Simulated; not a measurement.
# BaTiO₃: single-point calculation

The run: single-point calculation of BaTiO₃ (Amm2, 5 atoms in the cell). Method and program: DFT PBEsol, scalar-relativistic, plane waves, PAW, no spin polarisation.

The structure derives from a Materials Project entry. Figures and captions count atoms from 1; the log counts them from 0 in places.

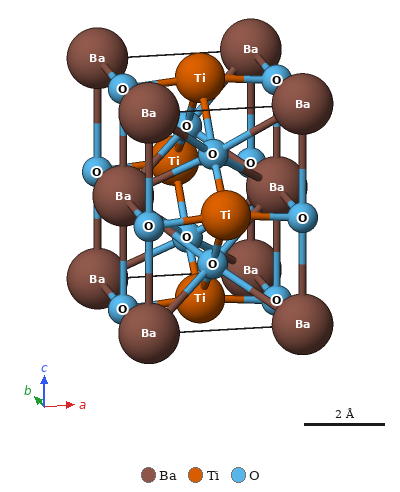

Figure 1. The structure as given in the input (ball-and-stick view of the cell 2 times as large as that of the calculation, set on its symmetry axes, seen slightly off an axis). An atom can appear more than once, as a periodic image.

**Input**
```yaml
crystal:
  lattice:
    - [3.98333387, 0.0, 0.0]
    - [0.0, 2.8625951084, 2.875339531]
    - [0.0, -2.8625951084, 2.875339531]
  atoms:
    - { symbol: Ba, position: [0.0, 0.00341385, 0.00341385] }
    - { symbol: Ti, position: [0.5, 0.51850382, 0.51850382] }
    - { symbol: O, position: [0.5, 0.97842567, 0.4913519] }
    - { symbol: O, position: [0.5, 0.4913519, 0.97842567] }
    - { symbol: O, position: [0.0, 0.48820476, 0.48820476] }
basis:
  ecutwfc: 420
kpoints:
  mp_grid: { grid: [4, 4, 4] }
hamiltonian:
  xc: pbesol
scf:
  occupations: { method: gaussian, width: 0.1 }
output:
  forces: true
  stress: true
  eigenvalues: true
```

Run on 8 threads of Arm Neoverse V1, 24 GiB of memory available, shared host.

Launched with:
```bash
dft run input.yaml --threads 8 --pin off --max-ram 16384MiB --backend cpu --events-out ev --progress --plain --runs-dir out
```

**Output**
```
Engine: dft, aarch64-unknown-linux-gnu
Pseudopotentials: kind: paw
Pseudopotential: Ba, paw, valence charge 10, recommended cutoff 420 eV (normal), Ba.paw
Pseudopotential: Ti, paw, valence charge 12, recommended cutoff 420 eV (normal), Ti.paw
Pseudopotential: O, paw, valence charge 6, recommended cutoff 420 eV (normal), O.paw
Functional definition: PBEsol
  exchange = pbesol_x
  correlation = pbesol_c
Crystal: 5 atoms, lattice volume = 65.573 Å³
Basis set: ecut = 420 eV, 1301 PW (Γ), exchange–correlation on 54×60×60 points (8 copies of the dense FFT grid, shifted against one another)
Bands: 25, of which v1, the nominal top of the filled ones, is band 20 counted from 1 (19 counted from 0)
Symmetry: 4 space group operations
Space group: Amm2 (ITA 38), of the structure as read, at distance tolerance 4.0e-5 Å
k-points: 21 of 64 (time reversal used)
Non-local potential: Ba, projectors of the file, l = 0: 3, l = 1: 2, l = 2: 2, l = 3: 2
Non-local potential: Ti, projectors of the file, l = 0: 3, l = 1: 2, l = 2: 3, l = 3: 1
Non-local potential: O, projectors of the file, l = 0: 2, l = 1: 2, l = 2: 1
PAW form: soft (Blöchl's): semilocal exchange-correlation on the pseudo side does not see the compensation charge
PAW frozen core: Ba, regenerated for the run's functional, and the local potential with it (the file was generated under x = pbe(κ = 0.804, μ = 0.2195149727645171), c = pbe(β = 0.06672455060314922))
PAW frozen core: Ti, regenerated for the run's functional, and the local potential with it (the file was generated under x = pbe(κ = 0.804, μ = 0.2195149727645171), c = pbe(β = 0.06672455060314922))
PAW frozen core: O, regenerated for the run's functional, and the local potential with it (the file was generated under x = pbe(κ = 0.804, μ = 0.2195149727645171), c = pbe(β = 0.06672455060314922))
PAW one-centre angular grid: Ba, 194 points (default); XC on 64 Gauss nodes
PAW one-centre angular grid: Ti, 590 points (default); XC on 64 Gauss nodes
PAW one-centre angular grid: O, 110 points (default); XC on 64 Gauss nodes
Initial density: superposition of atomic densities (neutral atoms: chi_scale 0, normalization atom), corrected by the library's trained network
Initial wavefunctions: pseudopotential atomic-orbital guess
Functional: x = pbesol(κ = 0.804, μ = 0.12345679012345678), c = pbesol(β = 0.046)
SCF iter   1: F=—  HF=-10027.484560 eV  |F-HF|=—  |Δ(HF+E_count)|=         —  Δρ=1.70e-2  dr2=1.64e-1  ethr=1.77e-3  ⟨swp⟩=5.8  Hψ=2563  notcnv=0
preconditioner: auto → Resta (q_TF=auto, 2.513 Å⁻¹)  ε∞=5.7  [insulator: Δε(μ)=1.971 eV  Ē_g=11.942 eV  σ=0.100 eV  W_gap=1.00  n_scr=18 (ndim 8)  ℏωp=25.9 eV  f_vac=0.000  D(μ)=0.00/eV (n_scr^D=0)  ε∞_Penn≈5.7]
SCF iter   2: F=—  HF=-10027.451199 eV  |F-HF|=—  |Δ(HF+E_count)|=   3.34e-2  Δρ=4.20e-3  dr2=1.41e-2  ethr=4.10e-4  ⟨swp⟩=2.3  Hψ=961  notcnv=0  defer=20
SCF iter   3: F=—  HF=-10027.449583 eV  |F-HF|=—  |Δ(HF+E_count)|=   1.62e-3  Δρ=1.44e-3  dr2=1.65e-3  ethr=3.52e-5  ⟨swp⟩=2.5  Hψ=759  notcnv=0  defer=20
SCF iter   4: F=—  HF=-10027.449390 eV  |F-HF|=—  |Δ(HF+E_count)|=   1.93e-4  Δρ=1.37e-4  dr2=1.20e-5  ethr=4.12e-6  ⟨swp⟩=2.1  Hψ=663  notcnv=0  defer=20
SCF iter   5: F=—  HF=-10027.449364 eV  |F-HF|=—  |Δ(HF+E_count)|=   2.58e-5  Δρ=2.80e-5  dr2=5.34e-7  ethr=3.01e-8  ⟨swp⟩=2.0  Hψ=900  notcnv=0  defer=20
SCF iter   6: F=-10027.449364 eV  HF=-10027.449364 eV  |F-HF|=1.50e-8  |Δ(HF+E_count)|=   1.28e-7  Δρ=9.81e-6  dr2=4.29e-8  ethr=2.50e-10  ⟨swp⟩=10.1  Hψ=2949  notcnv=0
SCF 1 converged in 6 iterations: F = -10027.449364 eV  dr2 = 4.29e-8
  greatest PAW one-centre occupation: 0.999 electrons in one spin orbital (limit 2), on the Ti atom at site 1 (counted from 0), in its partial waves of l = 0
SCF converged after 6 iterations
Free energy (F): -10027.449364 eV
Harris-Foulkes:  -10027.449364 eV  (|F-HF|=1.50e-8)
Internal energy: -10027.449364 eV  (E = F + TS)
E sigma→0 (E₀):  -10027.449364 eV
Fermi energy:    10.925155 eV
--- Per-component energies (eV) ---
  E_band       = -155.865038
  E_kinetic    = 966.014361
  E_local      = -2141.130888  (includes V_loc(G=0)·N_el)
  E_nonlocal   = 207.096449
  E_hartree    = 831.977201
  E_xc         = -485.552083
  E_vxc        = -542.150855  (∫ρ·V_xc dr)
  E_paw        = -6616.739795  (= ΣΔE_a)
  E_vpaw       = -309.658171  (= ΣTr[D̂ρ^β])
  E_aug_tail   = 0.007344  (compensation charges beyond the density's cutoff)
  E_ewald      = -2789.518635
  E_core_change = 0.396681  (= ΣΔE_core)
  E_smearing   = -0.000000  (= −TS)
  E_closure    = -0.000000  (closes the sum)
  Σ components = -10027.449364   (vs F -10027.449364, Δ=0.00e0)
--- Forces (eV/Å), atoms counted from 1 ---
  atom   1  Ba    -0.00000000     0.00000000     0.06233283
  atom   2  Ti    -0.00000000     0.00000000     0.25356498
  atom   3  O     -0.00000000    -0.05199726    -0.12543614
  atom   4  O     -0.00000000     0.05199726    -0.12543614
  atom   5  O     -0.00000000     0.00000000    -0.06508804
  max |Σ_I F_I| component: 6.25e-5 eV/Å
--- Stress (GPa, compression-positive) ---
       -4.805627       0.000000       0.000000
        0.000000      -4.630332      -0.000000
        0.000000      -0.000000      -4.553308
  P = ⅓ Tr σ = -4.6631 GPa (-46.631 kbar)
--- Band table (eV; the first three rows and the last of 21) ---
  k-point 0: bands = ["-46.2455", "-22.6319", "-22.6274", "-22.5763", "-14.8399", "-6.8628", "-6.2084", "-6.1547", "-0.0361", "-0.0348", "0.0034", "7.5656", "7.5755", "7.6087", "8.4517", "8.5121", "8.7103", "9.3561", "9.3821", "9.4643", "12.0023", "12.2084", "12.2768", "14.1801", "14.2325"]
  k-point 1: bands = ["-46.2451", "-22.6526", "-22.6285", "-22.5754", "-14.7879", "-6.9234", "-6.1628", "-6.1170", "0.0360", "0.0788", "0.1724", "6.7334", "7.3999", "7.4345", "7.9807", "8.1513", "8.3766", "8.6378", "9.1265", "9.2755", "12.1439", "12.8635", "12.8709", "14.1882", "15.2465"]
  k-point 2: bands = ["-46.2448", "-22.6749", "-22.6277", "-22.5745", "-14.7346", "-7.0607", "-6.1370", "-5.9599", "0.1112", "0.1578", "0.3766", "5.9666", "7.1497", "7.1652", "7.6625", "7.9764", "8.0185", "8.1722", "8.9326", "9.0939", "12.2036", "13.5337", "13.5561", "14.1680", "15.8829"]
  k-point 20: bands = ["-46.2431", "-22.6712", "-22.6665", "-22.6264", "-14.5959", "-6.0259", "-6.0137", "-5.9051", "-0.7704", "-0.6871", "-0.6763", "5.4753", "6.1937", "6.2111", "7.4240", "7.4625", "7.4883", "9.6755", "9.8294", "9.8479", "14.0857", "14.1234", "14.2224", "16.2581", "16.4119"]
```

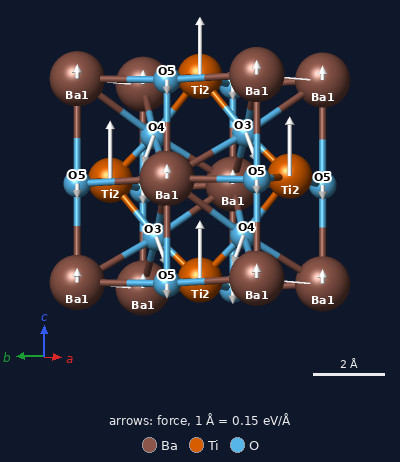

Figure 2. Forces on the atoms as white arrows (ball-and-stick view of the cell 2 times as large as that of the calculation, set on its symmetry axes, seen at an oblique angle; atoms are numbered from 1 in the order of the input). The largest act on Ti2 (0.25 eV/Å); O3, O4 (0.14 eV/Å). The geometry is not a stationary point of this energy.

**Results in brief**

```csv
quantity,value
outcome,converged
space group (tolerance 0.01 Å),Amm2 (38)
electrons treated,40
free energy,−10027.4494 eV
Fermi energy,10.925 eV
gap on the k-point mesh,2.15 eV
pressure,−4.66 GPa
largest force (length of the vector),0.254 eV/Å
wall time,0.77 s (CPU time 4.2 s)
peak memory,0.39 GiB
```
